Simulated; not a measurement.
**Molecular dynamics of MgSi₂NH₇O (part 1 of 2)**

System: MgSi₂NH₇O, SMILES [OH][Mg][N]([SiH3])[SiH3].
Method: RKS BLYP/6-31G*.

The geometry comes from this level: PBE0-D4/def2-TZVP. Figures and captions count atoms from 1; the log counts them from 0 in places.

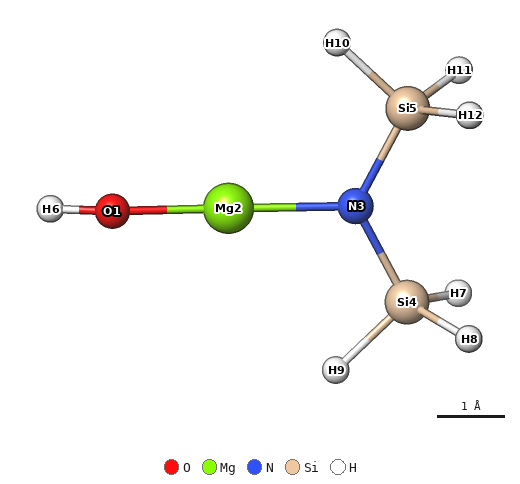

Figure 1. The input geometry (ball-and-stick view, seen at a tilt; atoms are numbered from 1 in the order of the input). Sticks mark near contacts.

## Input
```yaml
crystal:
  periodic: [false, false, false]
  atoms:
    - {symbol: O, position_ang: [-0.492369, 3.323154, 0.764394]}
    - {symbol: Mg, position_ang: [-0.253578, 1.632810, 0.359350]}
    - {symbol: N, position_ang: [0.047555, -0.218877, -0.036794]}
    - {symbol: Si, position_ang: [-1.009819, -1.351797, 0.685891]}
    - {symbol: Si, position_ang: [1.347667, -0.595591, -1.081681]}
    - {symbol: H, position_ang: [-0.771965, 4.227178, 0.793879]}
    - {symbol: H, position_ang: [-1.789862, -2.153432, -0.300791]}
    - {symbol: H, position_ang: [-0.322846, -2.315227, 1.593774]}
    - {symbol: H, position_ang: [-1.992113, -0.577211, 1.512661]}
    - {symbol: H, position_ang: [1.992226, 0.699807, -1.474604]}
    - {symbol: H, position_ang: [0.924283, -1.282949, -2.335865]}
    - {symbol: H, position_ang: [2.397620, -1.443065, -0.446214]}
basis:
  gaussian: {orbitals: "6-31G*"}
hamiltonian: {xc: {name: BLYP}}
md: {timestep: 0.5 fs, n_steps: 20, ensemble: nvt_langevin, temperature: 1500, initial_velocities: maxwell_boltzmann, friction: 0.01, seed: 7}
```

Launch command:
```bash
dft run in.yaml --threads 2 --pin off --events-out ev --progress --plain --max-ram 32768MiB --backend cpu
```

## Log
```
Functional definition: BLYP
  name "BLYP"
  cite "Becke, Phys. Rev. A 38, 3098 (1988) doi:10.1103/PhysRevA.38.3098"
  cite "Lee, Yang & Parr, Phys. Rev. B 37, 785 (1988) doi:10.1103/PhysRevB.37.785"
  parameter beta = 0.0042
  parameter a = 0.04918
  parameter b = 0.132
  parameter c = 0.2533
  parameter d = 0.349
  exchange = b88_x(beta = beta)
  correlation = lyp_c(a = a, b = b, c = c, d = d)
1249 factors; their error is unknown
mean field evaluation 1: about -24830.1805 eV, gradient 1.0e2 eV
mean field evaluation 2: about -24664.7592 eV, gradient 2.2e2 eV
mean field evaluation 4: about -24847.0830 eV, gradient 4.1e1 eV
mean field evaluation 8: about -24850.3467 eV, gradient 3.2e-1 eV
mean field evaluation 16: about -24850.2469 eV, gradient 1.7e-4 eV
mean field -24850.24686820 eV, -913.2297283041 hartree, gradient 2.1e-5 eV, S^2 0.000000; 0 other end points of the search recorded, 0 dependent functions left out
the calculation of the forces begins
reference -24850.24729502 eV, -913.2297439892 hartree; 31, 31 occupied and 70, 70 virtual orbitals, 1249 factors
md step     0: t =     0.00 fs  T =  1375.0 K  F+E_penalty+E_count = -24850.24686820 eV  E_kin = 2.132790 eV  (27 SCF iters)
these checks for a lower state are left out or cut short: starts, cluster_reference, orbital_swaps, neighbouring_geometries, increment
1249 factors; their error is unknown
mean field -24850.16856525 eV, -913.2268507238 hartree, gradient 2.5e-5 eV, S^2 0.000000; 0 other end points of the search recorded, 0 dependent functions left out
[... from here on the field's lines of each further geometry are left out, up to the last ...]
md step     1: t =     0.50 fs  T =  1295.4 K  F+E_penalty+E_count = -24850.16856525 eV  E_kin = 2.009278 eV  (27 SCF iters)
md step     2: t =     1.00 fs  T =  1201.8 K  F+E_penalty+E_count = -24849.99069828 eV  E_kin = 1.864096 eV  (29 SCF iters)
md step     3: t =     1.50 fs  T =  1053.0 K  F+E_penalty+E_count = -24849.73641935 eV  E_kin = 1.633405 eV  (29 SCF iters)
md step     4: t =     2.00 fs  T =   864.0 K  F+E_penalty+E_count = -24849.46721177 eV  E_kin = 1.340113 eV  (29 SCF iters)
md step     5: t =     2.50 fs  T =   681.4 K  F+E_penalty+E_count = -24849.25643111 eV  E_kin = 1.057002 eV  (30 SCF iters)
md step     6: t =     3.00 fs  T =   572.4 K  F+E_penalty+E_count = -24849.14555573 eV  E_kin = 0.887879 eV  (30 SCF iters)
md step     7: t =     3.50 fs  T =   569.0 K  F+E_penalty+E_count = -24849.14933465 eV  E_kin = 0.882575 eV  (30 SCF iters)
md step     8: t =     4.00 fs  T =   656.2 K  F+E_penalty+E_count = -24849.25785224 eV  E_kin = 1.017832 eV  (30 SCF iters)
md step     9: t =     4.50 fs  T =   741.2 K  F+E_penalty+E_count = -24849.42988496 eV  E_kin = 1.149745 eV  (29 SCF iters)
md step    10: t =     5.00 fs  T =   872.7 K  F+E_penalty+E_count = -24849.60742966 eV  E_kin = 1.353714 eV  (30 SCF iters)
md step    11: t =     5.50 fs  T =  1004.1 K  F+E_penalty+E_count = -24849.73609155 eV  E_kin = 1.557408 eV  (30 SCF iters)
md step    12: t =     6.00 fs  T =  1011.2 K  F+E_penalty+E_count = -24849.78796332 eV  E_kin = 1.568556 eV  (31 SCF iters)
md step    13: t =     6.50 fs  T =  1087.4 K  F+E_penalty+E_count = -24849.76521768 eV  E_kin = 1.686747 eV  (30 SCF iters)
md step    14: t =     7.00 fs  T =  1014.0 K  F+E_penalty+E_count = -24849.67797060 eV  E_kin = 1.572778 eV  (31 SCF iters)
md step    15: t =     7.50 fs  T =   958.8 K  F+E_penalty+E_count = -24849.54556175 eV  E_kin = 1.487139 eV  (31 SCF iters)
md step    16: t =     8.00 fs  T =   848.6 K  F+E_penalty+E_count = -24849.38914777 eV  E_kin = 1.316294 eV  (29 SCF iters)
md step    17: t =     8.50 fs  T =   741.6 K  F+E_penalty+E_count = -24849.23496548 eV  E_kin = 1.150356 eV  (31 SCF iters)
md step    18: t =     9.00 fs  T =   640.6 K  F+E_penalty+E_count = -24849.09612705 eV  E_kin = 0.993690 eV  (30 SCF iters)
md step    19: t =     9.50 fs  T =   583.4 K  F+E_penalty+E_count = -24848.97578382 eV  E_kin = 0.904985 eV  (31 SCF iters)
the calculation of the forces begins
reference -24848.87914508 eV, -913.1794654065 hartree; 31, 31 occupied and 70, 70 virtual orbitals, 1249 factors
1249 factors; their error is unknown
mean field evaluation 192: about -24848.8787 eV, gradient 1.0e-1 eV
mean field -24848.87871412 eV, -913.1794495691 hartree, gradient 1.4e-5 eV, S^2 0.000000; 1 other end points of the search recorded, 0 dependent functions left out
the calculation of the forces begins
reference -24848.87914508 eV, -913.1794654065 hartree; 31, 31 occupied and 70, 70 virtual orbitals, 1249 factors
md step    20: t =    10.00 fs  T =   537.4 K  F+E_penalty+E_count = -24848.87871412 eV  E_kin = 0.833509 eV  (30 SCF iters)
```

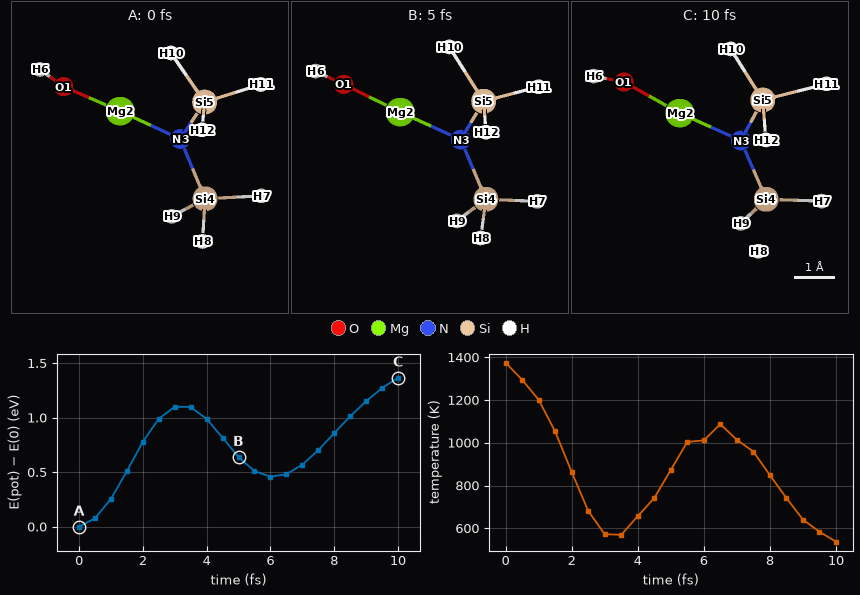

Figure 2. Frames of the molecular dynamics (ball-and-stick, seen at a tilt) above the curves, on which the letters mark them. The trajectory kept here has 21 frames over 10 fs. The temperature starts at 1375 K, ranges from 537 to 1375 K and averages 845 K over the second half. The potential energy ends 1.368 eV above its first value. After an unweighted best fit of the last frame on the first, the root-mean-square displacement is 0.20 Å.

```
Total energy: -24848.87914508 eV, -913.1794654065 hartree
Atom 0 at    -0.423855     3.361357     0.711863 Å, force     0.330636    -0.806777    -0.461975 eV/Å
Atom 1 at    -0.289820     1.616272     0.422996 Å, force    -0.057108     0.051612     0.043188 eV/Å
Atom 2 at     0.055381    -0.254484    -0.019642 Å, force    -0.131653     0.954521    -0.191400 eV/Å
Atom 3 at    -0.969113    -1.395334     0.709351 Å, force    -0.611232    -2.777872     1.849792 eV/Å
Atom 4 at     1.343438    -0.508561    -1.151518 Å, force    -0.272322    -2.661783    -0.733957 eV/Å
Atom 5 at    -0.682160     4.193430     1.083165 Å, force    -0.314293     0.800563     0.434222 eV/Å
Atom 6 at    -2.050094    -2.158951    -0.146367 Å, force     1.264144     0.087995     0.059157 eV/Å
Atom 7 at    -0.058803    -2.472434     1.846434 Å, force    -1.328165     1.356311    -1.801266 eV/Å
Atom 8 at    -2.081597    -0.850725     1.581327 Å, force     0.517371     0.678580     0.241740 eV/Å
Atom 9 at     1.670018     0.908836    -1.626773 Å, force     0.541056    -0.521684     0.226068 eV/Å
Atom 10 at     0.857353    -1.366841    -2.485277 Å, force     0.592329     1.111290     1.306946 eV/Å
Atom 11 at     2.335600    -1.639832    -0.422141 Å, force    -0.530764     1.727244    -0.972515 eV/Å
Dipole moment:    -0.002195     0.530891     0.038997 e Å
```

## Trajectory as extended XYZ (Å, eV, eV/Å), 21 frames, from step=0 to step=20
```
12
Properties=species:S:1:pos:R:3:forces:R:3 step=0 time_fs=0.0 energy=-24850.24687 temperature=1375.0
O    -0.4924    3.3232    0.7644    0.2726  -0.4761   0.1390
Mg   -0.2536    1.6328    0.3594   -0.0254  -0.0077  -0.0343
N     0.0476   -0.2189   -0.0368   -0.0581   0.3828   0.0841
Si   -1.0098   -1.3518    0.6859   -0.3829  -0.3588   0.2641
Si    1.3477   -0.5956   -1.0817    0.4523  -0.0914  -0.3626
H    -0.7720    4.2272    0.7939   -0.3133   0.8931  -0.0168
H    -1.7899   -2.1534   -0.3008   -0.1298  -0.1388  -0.1092
H    -0.3228   -2.3152    1.5938    0.0604  -0.1611   0.1376
H    -1.9921   -0.5772    1.5127   -0.1250   0.0575   0.1009
H     1.9922    0.6998   -1.4746    0.0940   0.1282  -0.0629
H     0.9243   -1.2829   -2.3359   -0.0188  -0.1031  -0.1924
H     2.3976   -1.4431   -0.4462    0.1738  -0.1245   0.0526
12
Properties=species:S:1:pos:R:3:forces:R:3 step=1 time_fs=0.5 energy=-24850.16856 temperature=1295.4
O    -0.4875    3.3255    0.7625    0.3315  -0.6598   0.1042
Mg   -0.2561    1.6315    0.3612   -0.0289  -0.0095  -0.0373
N     0.0488   -0.2214   -0.0368   -0.1381   0.4471   0.1220
Si   -1.0072   -1.3559    0.6880   -0.7139   0.5233  -0.0576
Si    1.3470   -0.5927   -1.0844    0.2932   0.5198  -0.2177
H    -0.7693    4.2254    0.8059   -0.3649   1.0378   0.0074
H    -1.7979   -2.1407   -0.2698   -0.3075  -0.3715  -0.4203
H    -0.3401   -2.2784    1.5656    0.5620  -0.8572   0.7740
H    -2.0025   -0.5972    1.5178   -0.0712   0.1066   0.0963
H     1.9714    0.7215   -1.4984    0.0649  -0.0784   0.0332
H     0.9358   -1.2760   -2.3102   -0.1932  -0.3361  -0.6673
H     2.3661   -1.4427   -0.4613    0.5661  -0.3223   0.2631
12
Properties=species:S:1:pos:R:3:forces:R:3 step=2 time_fs=1.0 energy=-24849.99070 temperature=1201.8
O    -0.4826    3.3271    0.7603    0.3688  -0.7641   0.0715
Mg   -0.2588    1.6301    0.3632   -0.0287  -0.0251  -0.0441
N     0.0506   -0.2242   -0.0371   -0.2338   0.5139   0.1678
Si   -1.0043   -1.3600    0.6904   -1.1232   1.5380  -0.4939
Si    1.3464   -0.5898   -1.0874    0.1564   1.1431  -0.0401
H    -0.7672    4.2239    0.8178   -0.3970   1.1151   0.0327
H    -1.8055   -2.1283   -0.2391   -0.5088  -0.6157  -0.7400
H    -0.3539   -2.2440    1.5379    1.1588  -1.6678   1.5337
H    -2.0135   -0.6164    1.5229   -0.0052   0.1486   0.0893
H     1.9519    0.7435   -1.5183    0.0416  -0.2783   0.1194
H     0.9473   -1.2707   -2.2863   -0.3754  -0.5807  -1.1703
H     2.3371   -1.4439   -0.4766    0.9465  -0.5270   0.4740
12
Properties=species:S:1:pos:R:3:forces:R:3 step=3 time_fs=1.5 energy=-24849.73642 temperature=1053.0
O    -0.4778    3.3286    0.7577    0.3307  -0.6341   0.0556
Mg   -0.2615    1.6283    0.3655   -0.0293  -0.0339  -0.0502
N     0.0531   -0.2271   -0.0370   -0.3421   0.5657   0.2104
Si   -1.0014   -1.3640    0.6928   -1.6268   2.6329  -1.0239
Si    1.3458   -0.5869   -1.0907    0.0567   1.7511   0.1594
H    -0.7653    4.2263    0.8296   -0.3534   0.9565   0.0413
H    -1.8155   -2.1175   -0.2089   -0.7025  -0.8464  -1.0374
H    -0.3640   -2.2125    1.5130    1.8249  -2.5478   2.3742
H    -2.0267   -0.6337    1.5270    0.0865   0.1741   0.0726
H     1.9346    0.7665   -1.5339    0.0170  -0.4804   0.1943
H     0.9583   -1.2677   -2.2651   -0.5498  -0.8183  -1.6612
H     2.3114   -1.4460   -0.4898    1.2883  -0.7193   0.6649
12
Properties=species:S:1:pos:R:3:forces:R:3 step=4 time_fs=2.0 energy=-24849.46721 temperature=864.0
O    -0.4730    3.3300    0.7548    0.2207  -0.2865   0.0647
Mg   -0.2640    1.6266    0.3681   -0.0310  -0.0425  -0.0545
N     0.0560   -0.2296   -0.0371   -0.4557   0.6065   0.2528
Si   -0.9984   -1.3680    0.6946   -2.1048   3.6084  -1.4797
Si    1.3453   -0.5837   -1.0943   -0.0280   2.2779   0.3007
H    -0.7625    4.2328    0.8429   -0.2381   0.5827   0.0254
H    -1.8282   -2.1077   -0.1807   -0.8720  -1.0470  -1.2904
H    -0.3691   -2.1886    1.4948    2.4205  -3.3080   3.1099
H    -2.0403   -0.6480    1.5314    0.2029   0.1801   0.0411
H     1.9196    0.7900   -1.5471   -0.0084  -0.6793   0.2595
H     0.9660   -1.2677   -2.2489   -0.6876  -1.0044  -2.0573
H     2.2887   -1.4488   -0.5012    1.5814  -0.8880   0.8278
12
Properties=species:S:1:pos:R:3:forces:R:3 step=5 time_fs=2.5 energy=-24849.25643 temperature=681.4
O    -0.4685    3.3312    0.7517    0.0784   0.1672   0.0994
Mg   -0.2663    1.6254    0.3706   -0.0311  -0.0654  -0.0608
N     0.0583   -0.2320   -0.0375   -0.5546   0.6426   0.2901
Si   -0.9959   -1.3715    0.6958   -2.4506   4.2337  -1.7717
Si    1.3448   -0.5799   -1.0981   -0.0856   2.6652   0.3668
H    -0.7590    4.2413    0.8574   -0.0924   0.1168  -0.0134
H    -1.8447   -2.0999   -0.1571   -0.9660  -1.1765  -1.4474
H    -0.3685   -2.1733    1.4852    2.8129  -3.7863   3.5778
H    -2.0530   -0.6608    1.5348    0.3127   0.1880   0.0173
H     1.9061    0.8134   -1.5599   -0.0335  -0.8667   0.3215
H     0.9706   -1.2693   -2.2383   -0.7794  -1.1205  -2.3215
H     2.2710   -1.4530   -0.5116    1.7891  -0.9980   0.9419
12
Properties=species:S:1:pos:R:3:forces:R:3 step=6 time_fs=3.0 energy=-24849.14556 temperature=572.4
O    -0.4644    3.3323    0.7484   -0.0661   0.6357   0.1529
Mg   -0.2687    1.6246    0.3732   -0.0304  -0.0950  -0.0673
N     0.0598   -0.2345   -0.0375   -0.6209   0.6813   0.3095
Si   -0.9938   -1.3747    0.6969   -2.6289   4.4448  -1.8396
Si    1.3444   -0.5757   -1.1013   -0.0751   2.8529   0.3942
H    -0.7552    4.2503    0.8723    0.0545  -0.3565  -0.0698
H    -1.8629   -2.0954   -0.1376   -0.9780  -1.2341  -1.5119
H    -0.3631   -2.1659    1.4845    2.9517  -3.9342   3.7299
H    -2.0647   -0.6720    1.5368    0.4107   0.1983   0.0012
H     1.8924    0.8355   -1.5727   -0.0500  -1.0256   0.3818
H     0.9739   -1.2703   -2.2335   -0.8265  -1.1699  -2.4534
H     2.2607   -1.4592   -0.5190    1.8588  -0.9978   0.9726
```
